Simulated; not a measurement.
# NbB2: a listed cell, distorted in several ways, part 2 of 2

A set of self-consistent runs on NbB2 under moves of single atoms, random distortions, further strains and shifts, swapped elements, other functionals, to map its energy surface near the listed cell.

DFT PBE, scalar-relativistic, plane waves, PAW.

## 6. Can this result be trusted?

The run converged and reported no error. It gives a pressure of 34 GPa, far from the sound run.

Look at the input: kpoints.mp_grid.grid is [1, 1, 1]. Band dispersion is ignored when only one k-point is used.

The way back: set kpoints.mp_grid.grid to [18, 18, 14].

| run | ending | energy change | pressure (GPa) | gap (eV) | force (eV/Å) | cycles | time |
| --- | --- | --- | --- | --- | --- | --- | --- |
| step 4 | converged | 0 | 17.0 | 0.00 | 0.00 | 6 | 14 s |
| altered | converged | +2.39 eV/atom | 34.3 | 0.00 | 0.00 | 7 | 1.2 s |

Changing the k-point mesh moves the energy by +2.39 eV/atom, and the pressure goes from 17.0 to 34.3 GPa. The energy is not variational in the mesh, so the sign tells nothing. Cost: 7 SCF cycles against 6, 1.2 s against 14 s.

## 7. One atom moved

The change: atom 2 (B) moved by 0.04 Å.

File input.yaml:

```yaml
crystal:
  lattice:
    - [3.1100004305, 0.0, 0.0]
    - [-1.5550002153, 2.6933393786, 0.0]
    - [0.0, 0.0, 3.27]
  atoms:
    - { symbol: Nb, position: [0.0, 0.0, 0.0] }
    - { symbol: B, position: [0.3410356183, 0.6702384409, 0.5122079511] }
    - { symbol: B, position: [0.6666666667, 0.3333333333, 0.5] }
basis:
  ecutwfc: 420
kpoints:
  mp_grid: { grid: [15, 15, 12] }
hamiltonian:
  xc: pbe
scf:
  occupations: { method: gaussian, width: 0.1 }
output:
  forces: true
  stress: true
  eigenvalues: true
  populations: true
```

Launch:

```console
dft run input.yaml --threads 1 --pin off --max-ram 1331MiB --backend cpu --events-out ev --progress --plain --runs-dir out
```

Output, cut to the lines that bear on the results:

```text
Warning: RAYON_NUM_THREADS=1 ignored (pool sized by the plan → 1); use --threads N
[...]
Pseudopotentials: kind: paw
Pseudopotential: Nb, paw, valence charge 13, recommended cutoff 420 eV (normal), Nb.paw
Pseudopotential: B, paw, valence charge 3, recommended cutoff 420 eV (normal), B.paw
Functional definition: PBE
[...]
Crystal: 3 atoms, lattice volume = 27.390 Å³
Basis set: ecut = 420 eV, 551 PW (Γ), exchange–correlation on 48×48×48 points (8 copies of the dense FFT grid, shifted against one another)
Bands: 14, of which v1, the nominal top of the filled ones, is band 10 counted from 1 (9 counted from 0)
Symmetry: 1 space group operations
Space group: P1 (ITA 1), of the structure as read, at distance tolerance 3.0e-5 Å
k-points: 1351 of 2700 (time reversal used)
[...]
SCF converged after 6 iterations
Free energy (F): -4866.284403 eV
[...]
E sigma→0 (E₀):  -4866.281866 eV
Entropy (-TS):   -0.005074 eV (-1.691 meV/atom)
Fermi energy:    18.707198 eV
[...]
--- Forces (eV/Å), atoms counted from 1 ---
  atom   1  Nb     0.10916439     0.05720527     0.31216529
  atom   2  B     -0.26970226    -0.13999685    -0.39809741
  atom   3  B      0.16053889     0.08279209     0.08595161
[...]
--- Stress (GPa, compression-positive) ---
        3.338201       0.250910       0.102507
        0.250910       3.063932       0.054377
        0.102507       0.054377       7.964928
  P = ⅓ Tr σ = 4.7890 GPa (47.890 kbar)
--- Band table (eV; the first three rows and the last of 1351) ---
  k-point 0: bands = ["-37.0368", "-13.2105", "-12.8039", "-12.7947", "4.3490", "14.1297", "14.2747", "14.3869", "15.6828", "19.9302", "19.9660", "21.8996", "22.0357", "22.6715"]
[...]
--- Löwdin populations: 3 sites ---
  site symbol       q [e]
     0     Nb     12.3988
     1      B      3.2809
     2      B      3.2810
  spilling = 0.002067 (of n_electrons = 19.000000)
```

Wall time 2 min (1 thread of an x86-64 CPU, shared host); peak memory 0.86 GiB.

Per atom:

```csv
atom,Löwdin electrons
Nb1,12.40
B2,3.28
B3,3.28
```

## 8. Random moves and strain, cell strained

The change: strain xx, yy, zz, yz, xz, xy = +3.3, +3.7, +2.5, +0.7, -2.0, -0.4 %; atoms moved by 0.25 Å root mean square, at most 0.33 Å.

File input.yaml:

```yaml
crystal:
  lattice:
    - [3.2114797445, -0.0113826016, -0.0622000086]
    - [-1.6155974945, 2.7982802355, 0.0509768489]
    - [-0.0654, 0.0241326, 3.3512595]
  atoms:
    - { symbol: Nb, position: [-0.0013217365, -0.0035309327, 0.0595932722] }
    - { symbol: B, position: [0.2703437995, 0.6635107332, 0.418293578] }
    - { symbol: B, position: [0.730977937, 0.3400201995, 0.5221131498] }
basis:
  ecutwfc: 420
kpoints:
  mp_grid: { grid: [14, 14, 12] }
hamiltonian:
  xc: pbe
scf:
  occupations: { method: gaussian, width: 0.1 }
output:
  forces: true
  stress: true
  eigenvalues: true
```

Launch:

```console
dft run input.yaml --threads 1 --pin off --max-ram 1331MiB --backend cpu --events-out ev --progress --plain --runs-dir out
```

Output, cut to the lines that bear on the results:

```text
Warning: RAYON_NUM_THREADS=1 ignored (pool sized by the plan → 1); use --threads N
[...]
[... 4 set-up lines as earlier in the session ...]
[...]
Crystal: 3 atoms, lattice volume = 30.042 Å³
Basis set: ecut = 420 eV, 591 PW (Γ), exchange–correlation on 48×48×48 points (8 copies of the dense FFT grid, shifted against one another)
Bands: 14, of which v1, the nominal top of the filled ones, is band 10 counted from 1 (9 counted from 0)
[... 1 set-up line as earlier in the session ...]
Space group: P1 (ITA 1), of the structure as read, at distance tolerance 3.1e-5 Å
k-points: 1180 of 2352 (time reversal used)
[...]
SCF iter   1: F=—  HF=-4864.563140 eV  |F-HF|=—  |Δ(HF+E_count)|=         —  Δρ=4.60e-3  dr2=6.02e-3  ethr=1.77e-3  ⟨swp⟩=5.3  Hψ=88046  notcnv=0
[...]
SCF iter   6: F=-4864.562597 eV  HF=-4864.562597 eV  |F-HF|=2.62e-9  |Δ(HF+E_count)|=   3.78e-9  Δρ=5.53e-6  dr2=7.29e-9  ethr=5.26e-10  ⟨swp⟩=5.5  Hψ=63099  notcnv=0
[...]
SCF converged after 6 iterations
Free energy (F): -4864.562597 eV
[...]
E sigma→0 (E₀):  -4864.560236 eV
Entropy (-TS):   -0.004722 eV (-1.574 meV/atom)
Fermi energy:    16.578539 eV
[...]
--- Forces (eV/Å), atoms counted from 1 ---
  atom   1  Nb    -1.17464760     0.77891686    -3.24004989
  atom   2  B      5.09757946     1.18971053     2.90570198
  atom   3  B     -3.92293329    -1.96861625     0.33429723
[...]
--- Stress (GPa, compression-positive) ---
       14.565569      -6.961123      11.893535
       -6.961124       0.317623      -9.245425
       11.893535      -9.245425       2.302208
  P = ⅓ Tr σ = 5.7285 GPa (57.285 kbar)
--- Band table (eV; the first three rows and the last of 1180) ---
  k-point 0: bands = ["-38.9534", "-15.1433", "-14.8989", "-14.7407", "3.2533", "11.3259", "11.6730", "13.2614", "15.5190", "16.1932", "17.8530", "19.1854", "19.3534", "20.0743"]
[...]
```

Run time: 85 s. Hardware: 1 thread of an x86-64 CPU, shared host; peak memory 0.85 GiB.

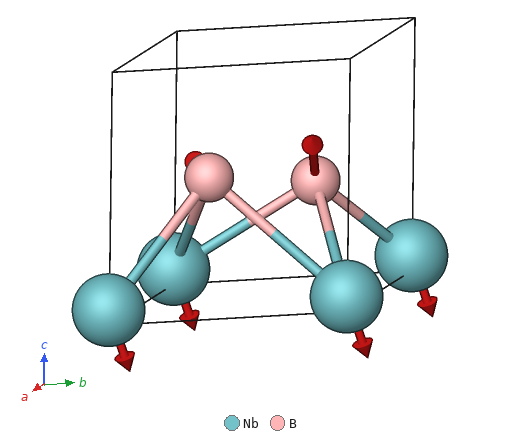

The distorted cell with the forces as red arrows; the longest stands for 5.99 eV/Å.

## 9. A change within a subgroup

The change: strain xx, yy, zz, yz, xz, xy = +0.7, +0.7, +2.2, +0.0, +0.0, +0.0 %; atoms moved by 0.15 Å root mean square, at most 0.21 Å.

File input.yaml:

```yaml
crystal:
  lattice:
    - [3.1315527335, 0.0, 0.0]
    - [-1.5657763668, 2.7120042205, 0.0]
    - [0.0, 0.0, 3.3417111]
  atoms:
    - { symbol: Nb, position: [0.0, 0.0, -0.0648721818] }
    - { symbol: B, position: [0.3333333333, 0.6666666667, 0.5324360909] }
    - { symbol: B, position: [0.6666666667, 0.3333333333, 0.5324360909] }
basis:
  ecutwfc: 420
kpoints:
  mp_grid: { grid: [15, 15, 12] }
hamiltonian:
  xc: pbe
scf:
  occupations: { method: gaussian, width: 0.1 }
output:
  forces: true
  stress: true
  eigenvalues: true
  write_density: true
  write_potential: true
  elf: true
  volumetric_format: npy
```

Launch:

```console
dft run input.yaml --threads 1 --pin off --max-ram 1331MiB --backend cpu --events-out ev --progress --plain --runs-dir out
```

Output, cut to the lines that bear on the results:

```text
Warning: RAYON_NUM_THREADS=1 ignored (pool sized by the plan → 1); use --threads N
[...]
[... 4 set-up lines as earlier in the session ...]
[...]
Crystal: 3 atoms, lattice volume = 28.380 Å³
Basis set: ecut = 420 eV, 563 PW (Γ), exchange–correlation on 48×48×48 points (8 copies of the dense FFT grid, shifted against one another)
Bands: 14, of which v1, the nominal top of the filled ones, is band 10 counted from 1 (9 counted from 0)
Symmetry: 12 space group operations
Space group: P6mm (ITA 183), of the structure as read, at distance tolerance 3.1e-5 Å
k-points: 189 of 2700 (time reversal used)
[...]
SCF iter   1: F=—  HF=-4865.613517 eV  |F-HF|=—  |Δ(HF+E_count)|=         —  Δρ=7.03e-3  dr2=2.45e-2  ethr=1.77e-3  ⟨swp⟩=5.3  Hψ=14422  notcnv=0
[...]
SCF iter   6: F=-4865.607203 eV  HF=-4865.607203 eV  |F-HF|=3.58e-9  |Δ(HF+E_count)|=   1.13e-7  Δρ=8.01e-6  dr2=6.04e-9  ethr=5.26e-10  ⟨swp⟩=9.3  Hψ=17174  notcnv=0
[...]
SCF converged after 6 iterations
Free energy (F): -4865.607203 eV
[...]
E sigma→0 (E₀):  -4865.605402 eV
Entropy (-TS):   -0.003600 eV (-1.200 meV/atom)
Fermi energy:    17.897859 eV
[...]
--- Forces (eV/Å), atoms counted from 1 ---
  atom   1  Nb     0.00000000    -0.00000000     4.31148738
  atom   2  B     -0.00000000    -0.00000000    -2.15575800
  atom   3  B      0.00000000     0.00000000    -2.15575800
[...]
--- Stress (GPa, compression-positive) ---
        9.231768       0.000000      -0.000000
        0.000000       9.231768       0.000000
        0.000000       0.000000       7.222345
  P = ⅓ Tr σ = 8.5620 GPa (85.620 kbar)
--- Band table (eV; the first three rows and the last of 189) ---
  k-point 0: bands = ["-37.6963", "-13.9159", "-13.5089", "-13.5089", "3.9507", "12.4382", "13.1958", "13.1958", "16.7464", "18.4083", "18.4083", "21.4558", "21.4558", "21.7280"]
[...]
```

It took 18 s on 1 thread of an x86-64 CPU, shared host; peak memory 0.38 GiB.

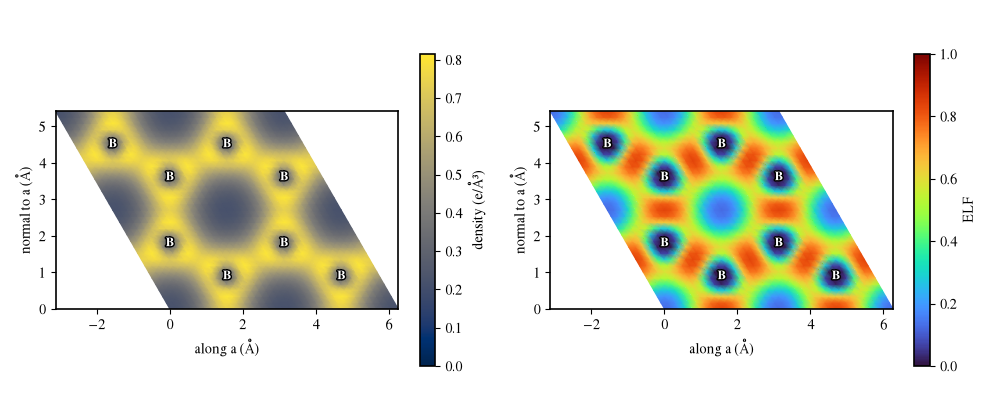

Density (left) and ELF (right) in a lattice plane of the grid's cell (edges 3.13 and 3.13 Å, at 0.532 of the third edge), which holds B. Only atoms in the plane are labelled. Both are smooth fields of the valence electrons: close to the nuclei they are not physical.

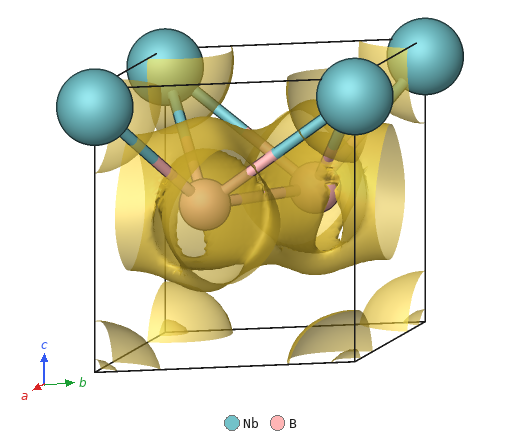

Surface of ELF = 0.59, drawn in one cell.

Outside the cores ELF peaks at 0.84 on the B–B line, 0.9 Å from B; 0.65 beside B, off the lines to its neighbours, 0.8 Å from B.

## 10. Summary of results

What follows sums up all 2 parts.

```
step                                                case  energy (meV/atom)  pressure (GPa)  largest force (eV/Å)  gap on the mesh (eV)
   2                    functional and cell changed: LDA                n/a            21.8                  0.00                  0.00
   4  substitution of an element, cell strained: Nb → Rh                n/a            17.0                  0.00                  0.00
   7                                      one atom moved               +0.0             4.8                  0.50                  0.00
   8              random moves and strain, cell strained            +573.9*             5.7                  5.99                  0.00
   9                          a change within a subgroup             +225.5             8.6                  4.31                  0.00
```

Energies are counted from step 7, with the smearing taken to zero; a star marks another k mesh, which can shift energies by itself, so starred rows don't rank against the others. Other atoms or functionals have another zero of energy (n/a). A gap of 0.00 means none on the mesh at this level.

**Reading.** Among the distorted cells of the listed formula and level the largest force, 5.99 eV/Å, acts on B2 in step 8. The distorted cells of the listed formula and level show no gap on the mesh.
